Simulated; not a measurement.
# λ, α²F and ρ(T) of TiSe2 (P-3m1)

The plan: relax TiSe2 (P-3m1), check its phonons, and, if the lattice is stable, compute its Eliashberg function and ρ(T).

Calculated with an electronic-structure code; DFT PBE, scalar-relativistic, plane waves, PAW.

## Step 1: Set-up

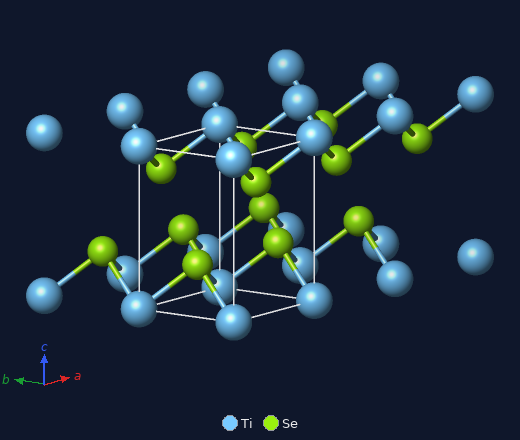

The starting structure, seen from a free direction (titanium blue, selenium green). 3×2×1 cells are drawn. Bonds to atoms that aren't drawn are left out. Some periodic images of atoms are drawn too.

Structure file:

```cif
data_structure
_symmetry_space_group_name_H-M 'P 1'
_symmetry_Int_Tables_number 1
_cell_length_a 3.5360
_cell_length_b 3.5360
_cell_length_c 6.0040
_cell_angle_alpha 90.000
_cell_angle_beta 90.000
_cell_angle_gamma 120.000
_cell_volume 65.01
loop_
_atom_site_label
_atom_site_type_symbol
_atom_site_fract_x
_atom_site_fract_y
_atom_site_fract_z
_atom_site_occupancy
Ti1 Ti 0.00000 0.00000 0.00000 1
Se2 Se 0.33333 0.66667 0.25520 1
Se3 Se 0.66667 0.33333 0.74480 1
```

## Step 2: Relaxing cell and atoms

Lattice constant and positions set the bands and the force constants, so the cell is relaxed first.

Contents of input.yaml:

```yaml
crystal:
  lattice:
    - [3.536, 0.0, 0.0]
    - [-1.768, 3.0622658278, 0.0]
    - [0.0, 0.0, 6.004]
  atoms:
    - { symbol: Ti, position: [0.0, 0.0, 0.0] }
    - { symbol: Se, position: [0.3333333333, 0.6666666667, 0.2552] }
    - { symbol: Se, position: [0.6666666667, 0.3333333333, 0.7448] }
kpoints:
  mp_grid: { grid: [9, 9, 6] }
hamiltonian:
  xc: pbe
scf:
  occupations: { method: gaussian, width: 0.1 }
output:
  forces: true
  stress: true
  eigenvalues: true
relax:
  adjacent_minimum: "off"
  f_tol: 0.005
  max_steps: 80
  cell: { stress_tol: 0.05 }
```

Command:

```sh
$ dft run input.yaml --threads 8 --pin off --max-ram 16384MiB --backend cpu --events-out ev --progress --plain --runs-dir out
```

Numbers of over 12 decimals in the logs are rounded to 6 here.

The program printed:

```text
Engine: dft, aarch64-unknown-linux-gnu
Pseudopotentials: kind: paw
Pseudopotential: Ti, paw, valence charge 12, recommended cutoff 420 eV (normal), Ti.paw
Pseudopotential: Se, paw, valence charge 16, recommended cutoff 420 eV (normal), Se.paw
Functional definition: PBE
  parameter kappa = 0.804
  parameter beta = 0.066725
  exchange = pbe_x(kappa = kappa, mu = beta*pi^2/3)
  correlation = pbe_c(beta = beta)
Crystal: 3 atoms, lattice volume = 65.012 Å³
Basis set: ecut = 420 eV, 1287 PW (Γ), exchange–correlation on 48×48×90 points (8 copies of the dense FFT grid, shifted against one another)
Bands: 27, of which v1, the nominal top of the filled ones, is band 22 counted from 1 (21 counted from 0)
Symmetry: 12 space group operations
Space group: P-3m1 (ITA 164), of the structure as read, at distance tolerance 4.0e-5 Å
k-points: 62 of 486
Non-local potential: Ti, projectors of the file, l = 0: 3, l = 1: 2, l = 2: 3, l = 3: 1
Non-local potential: Se, projectors of the file, l = 0: 2, l = 1: 2, l = 2: 3, l = 3: 1
PAW form: soft (Blöchl's): semilocal exchange-correlation on the pseudo side does not see the compensation charge
PAW one-centre angular grid: Ti, 590 points (default); XC on 64 Gauss nodes
PAW one-centre angular grid: Se, 590 points (default); XC on 64 Gauss nodes
Initial density: superposition of atomic densities (neutral atoms: chi_scale 0, normalization atom), corrected by the library's trained network
Initial wavefunctions: pseudopotential atomic-orbital guess
Functional: x = pbe(κ = 0.804, μ = 0.219515), c = pbe(β = 0.066725)
SCF iter   1: F=—  HF=-13441.175726 eV  |F-HF|=—  |Δ(HF+E_count)|=         —  Δρ=2.52e-3  dr2=8.91e-3  ethr=1.77e-3  ⟨swp⟩=5.3  Hψ=6212  notcnv=0
preconditioner: auto → LDOS  [insulator: Δε(μ)=0.106 eV  Ē_g=7.189 eV  σ=0.100 eV  W_gap=0.51  n_scr=22 (ndim 8)  ℏωp=18.4 eV  f_vac=0.032  D(μ)=0.74/eV (n_scr^D=2)  ε∞_Penn≈7.6  β→1.0]
SCF iter   2: F=—  HF=-13441.179539 eV  |F-HF|=—  |Δ(HF+E_count)|=   3.81e-3  Δρ=4.92e-3  dr2=3.49e-2  ethr=2.02e-5  ⟨swp⟩=2.0  Hψ=2752  notcnv=0  defer=32
SCF iter   3: F=—  HF=-13441.175807 eV  |F-HF|=—  |Δ(HF+E_count)|=   3.73e-3  Δρ=4.81e-4  dr2=2.67e-4  ethr=2.02e-5  ⟨swp⟩=2.0  Hψ=2280  notcnv=0  defer=33
SCF iter   4: F=—  HF=-13441.175773 eV  |F-HF|=—  |Δ(HF+E_count)|=   3.40e-5  Δρ=3.65e-5  dr2=1.11e-6  ethr=6.06e-7  ⟨swp⟩=2.3  Hψ=2162  notcnv=0  defer=33
SCF iter   5: F=—  HF=-13441.175773 eV  |F-HF|=—  |Δ(HF+E_count)|=   3.84e-7  Δρ=1.46e-5  dr2=1.97e-7  ethr=2.53e-9  ⟨swp⟩=2.0  Hψ=2941  notcnv=0  defer=32
SCF iter   6: F=-13441.175772 eV  HF=-13441.175772 eV  |F-HF|=8.95e-9  |Δ(HF+E_count)|=   9.77e-8  Δρ=3.13e-6  dr2=8.35e-9  ethr=2.27e-10  ⟨swp⟩=6.1  Hψ=7164  notcnv=0
SCF 1 converged in 6 iterations: F = -13441.175772 eV  dr2 = 8.35e-9
  greatest PAW one-centre occupation: 1.000 electrons in one spin orbital (limit 2), on the Se atom at site 2 (counted from 0), in its partial waves of l = 2
relax step   1: F+E_penalty+E_count = -13441.17577244 eV  Δ(F+E_penalty+E_count) = +0.000e0 eV  max|allowed force component| = 7.107e-2 eV/Å  Δτ_max = 0.0000 Å  P = +1.457 GPa  Ω = 65.012 Å³  (6 SCF iters, dr2 threshold 1.00e-7 eV, accepted)
Crystal: 3 atoms, lattice volume = 68.974 Å³
Basis set: ecut = 420 eV, 1299 PW (Γ), exchange–correlation on 48×48×90 points (8 copies of the dense FFT grid, shifted against one another)
Initial density: handed on by an earlier stage of this run
Initial wavefunctions: those handed on with the density
iter 1 solved again at ethr=6.34e-4 eV; its pass at ethr=3.10e-3 eV (dr2=2.79e-1 eV) is discarded
SCF iter   1: F=—  HF=-13441.232704 eV  |F-HF|=—  |Δ(HF+E_count)|=         —  Δρ=1.17e-2  dr2=2.78e-1  ethr=6.34e-4  ⟨swp⟩=1.0  Hψ=8362  notcnv=0
preconditioner: auto → LDOS  [metal: Δε(μ)=0.081 eV  Ē_g=7.139 eV  σ=0.100 eV  W_gap=0.43  n_scr=22 (ndim 8)  ℏωp=17.9 eV  f_vac=0.087  D(μ)=0.60/eV (n_scr^D=2)  β→1.0]
SCF iter   2: F=—  HF=-13441.412611 eV  |F-HF|=—  |Δ(HF+E_count)|=   1.80e-1  Δρ=3.49e-2  dr2=2.22e0  ethr=6.32e-4  ⟨swp⟩=4.0  Hψ=3790  notcnv=0  recentre
SCF iter   3: F=—  HF=-13441.200265 eV  |F-HF|=—  |Δ(HF+E_count)|=   2.12e-1  Δρ=5.71e-3  dr2=5.16e-2  ethr=6.32e-4  ⟨swp⟩=3.0  Hψ=2809  notcnv=0  defer=12
SCF iter   4: F=—  HF=-13441.194541 eV  |F-HF|=—  |Δ(HF+E_count)|=   5.72e-3  Δρ=9.24e-4  dr2=7.30e-4  ethr=1.17e-4  ⟨swp⟩=1.9  Hψ=2008  notcnv=0  defer=14
SCF iter   5: F=—  HF=-13441.194593 eV  |F-HF|=—  |Δ(HF+E_count)|=   5.15e-5  Δρ=3.74e-4  dr2=1.55e-4  ethr=1.66e-6  ⟨swp⟩=2.0  Hψ=2695  notcnv=0  defer=14
SCF iter   6: F=—  HF=-13441.194565 eV  |F-HF|=—  |Δ(HF+E_count)|=   2.80e-5  Δρ=1.66e-4  dr2=3.42e-5  ethr=3.52e-7  ⟨swp⟩=2.1  Hψ=2224  notcnv=0  defer=14
SCF iter   7: F=-13441.194562 eV  HF=-13441.194562 eV  |F-HF|=1.17e-8  |Δ(HF+E_count)|=   2.94e-6  Δρ=1.06e-5  dr2=5.20e-8  ethr=6.82e-10  ⟨swp⟩=6.0  Hψ=8301  notcnv=0
SCF 2 converged in 7 iterations: F = -13441.194562 eV  dr2 = 5.20e-8
relax step   2: F+E_penalty+E_count = -13441.19456195 eV  Δ(F+E_penalty+E_count) = -1.879e-2 eV  max|allowed force component| = 9.682e-2 eV/Å  Δτ_max = 0.0701 Å  P = +0.165 GPa  Ω = 68.974 Å³  energy of the carried Pulay correction = -3.013e-4 eV  (7 SCF iters, dr2 threshold 3.00e-7 eV, accepted)
Crystal: 3 atoms, lattice volume = 70.116 Å³
Basis set: ecut = 420 eV, 1335 PW (Γ), exchange–correlation on 48×48×90 points (8 copies of the dense FFT grid, shifted against one another)
iter 1 solved again at ethr=1.51e-5 eV; its pass at ethr=3.10e-3 eV (dr2=6.62e-3 eV) is discarded
SCF iter   1: F=—  HF=-13441.203378 eV  |F-HF|=—  |Δ(HF+E_count)|=         —  Δρ=2.56e-3  dr2=6.28e-3  ethr=1.51e-5  ⟨swp⟩=2.0  Hψ=9230  notcnv=0
preconditioner: auto → LDOS  [metal: Δε(μ)=0.081 eV  Ē_g=7.018 eV  σ=0.100 eV  W_gap=0.43  n_scr=22 (ndim 8)  ℏωp=17.7 eV  f_vac=0.104  D(μ)=0.63/eV (n_scr^D=2)  β→1.0]
SCF iter   2: F=—  HF=-13441.205691 eV  |F-HF|=—  |Δ(HF+E_count)|=   2.31e-3  Δρ=3.20e-3  dr2=2.41e-2  ethr=1.43e-5  ⟨swp⟩=3.2  Hψ=3900  notcnv=0  recentre
SCF iter   3: F=—  HF=-13441.202770 eV  |F-HF|=—  |Δ(HF+E_count)|=   2.92e-3  Δρ=1.18e-3  dr2=1.83e-3  ethr=1.43e-5  ⟨swp⟩=2.0  Hψ=2261  notcnv=0
SCF iter   4: F=—  HF=-13441.202652 eV  |F-HF|=—  |Δ(HF+E_count)|=   1.18e-4  Δρ=2.02e-4  dr2=2.14e-5  ethr=4.16e-6  ⟨swp⟩=2.0  Hψ=1924  notcnv=0
SCF iter   5: F=—  HF=-13441.202650 eV  |F-HF|=—  |Δ(HF+E_count)|=   2.07e-6  Δρ=4.97e-5  dr2=9.99e-7  ethr=4.86e-8  ⟨swp⟩=2.2  Hψ=2864  notcnv=0
SCF iter   6: F=-13441.202650 eV  HF=-13441.202651 eV  |F-HF|=1.52e-8  |Δ(HF+E_count)|=   9.77e-7  Δρ=7.17e-6  dr2=3.65e-8  ethr=6.82e-10  ⟨swp⟩=6.2  Hψ=7769  notcnv=0
SCF 3 converged in 6 iterations: F = -13441.202650 eV  dr2 = 3.65e-8
relax step   3: F+E_penalty+E_count = -13441.20265050 eV  Δ(F+E_penalty+E_count) = -8.089e-3 eV  max|allowed force component| = 7.847e-2 eV/Å  Δτ_max = 0.0171 Å  P = -0.215 GPa  Ω = 70.116 Å³  energy of the carried Pulay correction = -3.850e-4 eV  (6 SCF iters, dr2 threshold 3.00e-7 eV, accepted)
[... from here on, the SCF cycles and remarks between the steps are left out ...]
relax step   4: F+E_penalty+E_count = -13441.20424174 eV  Δ(F+E_penalty+E_count) = -1.591e-3 eV  max|allowed force component| = 1.162e-3 eV/Å  Δτ_max = 0.0258 Å  P = +0.094 GPa  Ω = 71.030 Å³  energy of the carried Pulay correction = -4.509e-4 eV  (6 SCF iters, dr2 threshold 3.00e-7 eV, accepted)
relax step   5: F+E_penalty+E_count = -13441.20436790 eV  Δ(F+E_penalty+E_count) = -1.262e-4 eV  max|allowed force component| = 5.092e-3 eV/Å  Δτ_max = 0.0088 Å  P = +0.049 GPa  Ω = 71.496 Å³  energy of the carried Pulay correction = -4.841e-4 eV  (6 SCF iters, dr2 threshold 2.63e-8 eV, accepted)
relax step   6: F+E_penalty+E_count = -13441.20437076 eV  Δ(F+E_penalty+E_count) = -2.866e-6 eV  max|allowed force component| = 8.657e-4 eV/Å  Δτ_max = 0.0016 Å  P = -0.003 GPa  Ω = 71.623 Å³  energy of the carried Pulay correction = -4.931e-4 eV  (6 SCF iters, dr2 threshold 6.91e-9 eV, accepted)
relax step   7: F+E_penalty+E_count = -13441.20586573 eV  Δ(F+E_penalty+E_count) = -1.495e-3 eV  max|allowed force component| = 1.215e-3 eV/Å  Δτ_max = 0.0000 Å  P = +0.041 GPa  Ω = 71.623 Å³  stress off target by 1.06e-1 GPa  SCF on the basis re-selected at this cell (its energy is not comparable with the rows above)  (8 SCF iters)
relax step   8: F+E_penalty+E_count = -13441.20617798 eV  Δ(F+E_penalty+E_count) = -3.122e-4 eV  max|allowed force component| = 4.928e-4 eV/Å  Δτ_max = 0.0137 Å  P = +0.019 GPa  Ω = 72.333 Å³  energy of the carried Pulay correction = -5.434e-5 eV  (6 SCF iters, dr2 threshold 2.82e-8 eV, accepted)
relax step   9: F+E_penalty+E_count = -13441.20624733 eV  Δ(F+E_penalty+E_count) = -6.935e-5 eV  max|allowed force component| = 1.705e-3 eV/Å  Δτ_max = 0.0113 Å  P = +0.014 GPa  Ω = 72.922 Å³  energy of the carried Pulay correction = -1.050e-4 eV  (7 SCF iters, dr2 threshold 7.73e-9 eV, accepted)
relax step  10: F+E_penalty+E_count = -13441.20623859 eV  Δ(F+E_penalty+E_count) = +8.735e-6 eV  max|allowed force component| = 4.152e-4 eV/Å  Δτ_max = 0.0034 Å  P = +0.002 GPa  Ω = 73.109 Å³  energy of the carried Pulay correction = -1.223e-4 eV  (7 SCF iters, accepted)
iter 1 solved again at ethr=8.75e-8 eV; its pass at ethr=3.10e-3 eV (dr2=3.85e-5 eV) is discarded
SCF iter   1: F=—  HF=-13441.200937 eV  |F-HF|=—  |Δ(HF+E_count)|=         —  Δρ=5.24e-4  dr2=5.93e-6  ethr=8.75e-8  ⟨swp⟩=3.4  Hψ=10353  notcnv=0
preconditioner: auto → LDOS  [metal: Δε(μ)=0.061 eV  Ē_g=7.003 eV  σ=0.100 eV  W_gap=0.33  n_scr=22 (ndim 8)  ℏωp=17.4 eV  f_vac=0.152  D(μ)=0.69/eV (n_scr^D=2)  β→1.0]
SCF iter   2: F=—  HF=-13441.206341 eV  |F-HF|=—  |Δ(HF+E_count)|=   5.40e-3  Δρ=5.96e-5  dr2=1.24e-5  ethr=1.35e-8  ⟨swp⟩=3.0  Hψ=2364  notcnv=0
SCF iter   3: F=—  HF=-13441.206342 eV  |F-HF|=—  |Δ(HF+E_count)|=   9.61e-7  Δρ=5.91e-5  dr2=6.46e-6  ethr=1.35e-8  ⟨swp⟩=2.0  Hψ=2050  notcnv=0
SCF iter   4: F=—  HF=-13441.206339 eV  |F-HF|=—  |Δ(HF+E_count)|=   3.72e-6  Δρ=1.34e-5  dr2=4.45e-7  ethr=1.35e-8  ⟨swp⟩=1.0  Hψ=1676  notcnv=0
SCF iter   5: F=—  HF=-13441.206340 eV  |F-HF|=—  |Δ(HF+E_count)|=   1.10e-6  Δρ=4.96e-6  dr2=3.27e-8  ethr=1.01e-9  ⟨swp⟩=2.0  Hψ=2064  notcnv=0
SCF iter   6: F=—  HF=-13441.206340 eV  |F-HF|=—  |Δ(HF+E_count)|=   9.41e-8  Δρ=9.89e-7  dr2=1.16e-9  ethr=7.43e-11  ⟨swp⟩=2.0  Hψ=1864  notcnv=0
SCF iter   7: F=—  HF=-13441.206340 eV  |F-HF|=—  |Δ(HF+E_count)|=   4.34e-9  Δρ=1.90e-7  dr2=5.08e-11  ethr=2.64e-12  ⟨swp⟩=2.0  Hψ=2155  notcnv=0
SCF iter   8: F=-13441.206340 eV  HF=-13441.206340 eV  |F-HF|=1.82e-12  |Δ(HF+E_count)|=  4.37e-11  Δρ=1.19e-8  dr2=2.27e-13  ethr=1.00e-12  ⟨swp⟩=6.2  Hψ=6846  notcnv=0
SCF 11 converged in 8 iterations: F = -13441.206340 eV  dr2 = 2.27e-13
relax step  11: F+E_penalty+E_count = -13441.20633973 eV  Δ(F+E_penalty+E_count) = -1.011e-4 eV  max|allowed force component| = 3.759e-4 eV/Å  Δτ_max = 0.0000 Å  P = -0.002 GPa  Ω = 73.109 Å³  stress off target by 3.06e-3 GPa  SCF on the basis re-selected at this cell (its energy is not comparable with the rows above)  (8 SCF iters)
basis re-selected at this cell: Δ(F+E_penalty+E_count) = -1.011e-4 eV, ΔP = -0.004 GPa vs the last step (what re-selecting the basis moved, of the pressure what is left beyond the Pulay correction that the steps carried, after the strain that the cell walked since its last selection, with what the two solves' SCF thresholds leave and, on support functions, any second-order correction that the steps lacked; it is no m [...]
SCF converged after 8 iterations
Free energy (F): -13441.206340 eV
Harris-Foulkes:  -13441.206340 eV  (|F-HF|=1.82e-12)
Internal energy: -13441.202866 eV  (E = F + TS)
E sigma→0 (E₀):  -13441.204603 eV
Entropy (-TS):   -0.003474 eV (-1.158 meV/atom)
Fermi energy:    7.912678 eV
--- Per-component energies (eV) ---
  E_band       = -993.958168
  E_kinetic    = 508.379974
  E_local      = -6634.596873  (includes V_loc(G=0)·N_el)
  E_nonlocal   = -1185.221418
  E_hartree    = 3183.618972
  E_xc         = -306.502224
  E_vxc        = -319.061835  (∫ρ·V_xc dr)
  E_paw        = -4868.833594  (= ΣΔE_a)
  E_vpaw       = 269.305149  (= ΣTr[D̂ρ^β])
  E_aug_tail   = -0.001091  (compensation charges beyond the density's cutoff)
  E_ewald      = -4138.046610
  E_smearing   = -0.003474  (= −TS)
  E_closure    = -0.000000  (closes the sum)
  Σ components = -13441.206340   (vs F -13441.206340, Δ=0.00e0)
--- Forces (eV/Å), atoms counted from 1 ---
  atom   1  Ti    -0.00000000    -0.00000000     0.00000000
  atom   2  Se     0.00000000     0.00000000     0.00037591
  atom   3  Se    -0.00000000    -0.00000000    -0.00037591
  max |Σ_I F_I| component: 2.31e-18 eV/Å
--- Stress (GPa, compression-positive) ---
       -0.003060      -0.000000      -0.000000
       -0.000000      -0.003060      -0.000000
       -0.000000      -0.000000       0.001024
  P = ⅓ Tr σ = -0.0017 GPa (-0.017 kbar)
--- Band table (eV; the first three rows and the last of 62) ---
  k-point 0: bands = [... 18 lower, 5.7602, 7.3671, 8.4104, 8.4104, 8.4331, 8.4331, 8.6050, 11.3791, ... 1 higher]
  k-point 1: bands = [... 18 lower, 5.7630, 6.9606, 8.4089, 8.4089, 8.4207, 8.4207, 8.7702, 11.4006, ... 1 higher]
  k-point 2: bands = [... 18 lower, 5.7688, 6.2587, 8.3935, 8.3935, 8.4088, 8.4088, 8.9462, 11.4434, ... 1 higher]
  k-point 61: bands = [... 18 lower, 4.0966, 5.1848, 5.7812, 5.7812, 9.0670, 9.2934, 9.2934, 11.0549, ... 1 higher]
--- Relaxed structure (9 steps of the walk, 9 accepted, 2 SCFs on fresh bases) ---
  F+E_penalty+E_count = -13441.20633973 eV   max|allowed force component| = 3.759e-4 eV/Å   (the final SCF, on the basis selected at the relaxed cell)
  cell:  # Å, volume = 73.1089 Å³
    - [3.542703, 0, 5.5386080697829385e-17]
    - [-1.771352, 3.068071, -1.3846520174457357e-17]
    - [9.404356009863637e-17, 2.7148037369249174e-17, 6.726201]
  atoms:
    - { symbol: Ti, position: [0, 0, 1.9261864045933898e-19] }
    - { symbol: Se, position: [0.333333, 0.666667, 0.229906] }
    - { symbol: Se, position: [0.666667, 0.333333, 0.770094] }
```

The job ended after 9.2 s (8 threads of Arm Neoverse V2, shared host; peak memory 0.51 GiB; 63 s of CPU time).

Step by step:

```tsv
step	energy less that of the first step (eV)	largest force component (eV/Å)	pressure (GPa)	volume (Å³)
1	0.0000	0.0711	1.46	65.01
2	-0.0188	0.0968	0.16	68.97
3	-0.0269	0.0785	-0.22	70.12
4	-0.0285	0.0012	0.09	71.03
5	-0.0286	0.0051	0.05	71.50
6	-0.0286	0.0009	0.00	71.62
7*	-0.0301	0.0012	0.04	71.62
8	-0.0304	0.0005	0.02	72.33
9	-0.0305	0.0017	0.01	72.92
10	-0.0305	0.0004	0.00	73.11
11*	-0.0306	0.0004	0.00	73.11
```

Relaxation steps marked * repeat the geometry before them on a plane-wave basis chosen anew for their cell, so energy and pressure can jump there.

Forces are held to the 12 operations that the run works with; a distortion that breaks them can't arise in this run.

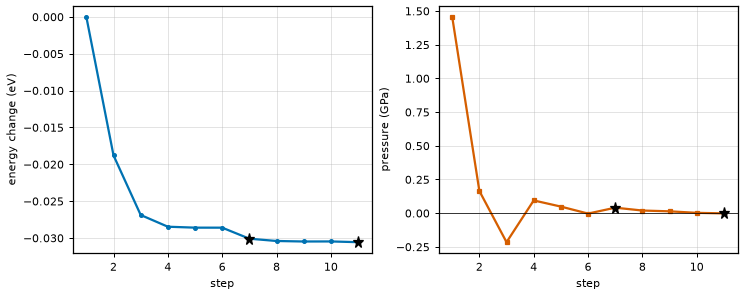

Energy and pressure along the relaxation. Stars mark steps on a basis chosen anew.

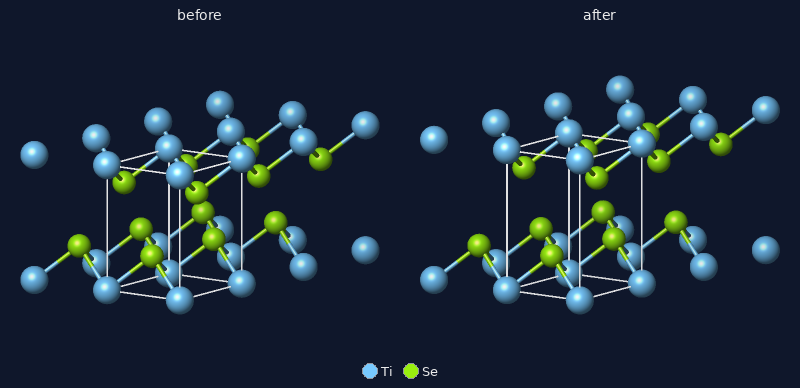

The structure before and after the relaxation, drawn at the same scale. Bonds to atoms that aren't drawn are left out.

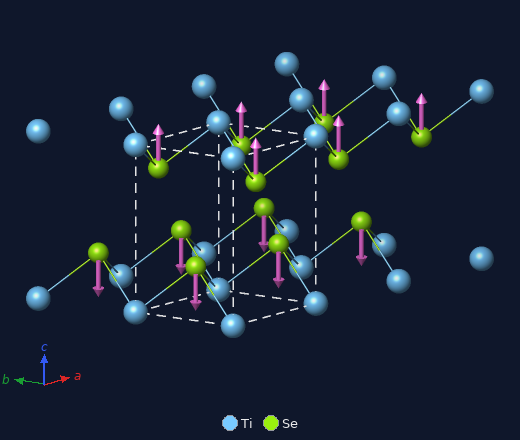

Displacements in the relaxation, exaggerated, measured against the changing cell; the longest in the cell stands for 0.17 Å. Bonds to atoms that aren't drawn are left out. 3×2×1 cells are drawn. Some periodic images of atoms are drawn too.

```tsv
cell as run	before	after	change
a (Å)	3.536	3.543	+0.2 %
b (Å)	3.536	3.543	+0.2 %
c (Å)	6.004	6.726	+12.0 %
volume (Å³/atom)	21.67	24.37	+12.5 %
```

The atoms that moved most (Å, as changes of fractional coordinates times the final cell):

```tsv
atom	dx	dy	dz	length
Se2	0.000	0.000	-0.170	0.170
Se3	0.000	0.000	0.170	0.170
```

Final coordinates:

```xyz
3
Lattice="3.5427 0.0000 0.0000 -1.7714 3.0681 0.0000 0.0000 0.0000 6.7262" Properties=species:S:1:pos:R:3 pbc="T T T"
Ti    0.0000    0.0000    0.0000
Se    0.0000    2.0454    1.5464
Se    1.7714    1.0227    5.1798
```

This step gave:

```yaml
pressure: -0.001698 GPa
volume_per_atom: 24.37 Å³
metallic_on_mesh: yes
gap_on_the_k_mesh: 0 eV
```

The largest force is now 3.8e-4 eV/Å and the largest stress component 0.0031 GPa.

(Part 1 of 4 ends here.)

[Logs are printed without paths, hosts, clocks, repeated set-up lines and the standing remarks that a program may print on its own settings, such as how far it seeks lower states.]

[Hosts, paths, dates, database ids (printed as entryN), source tags and the programs' standing remarks are cut or masked in the printed files.]
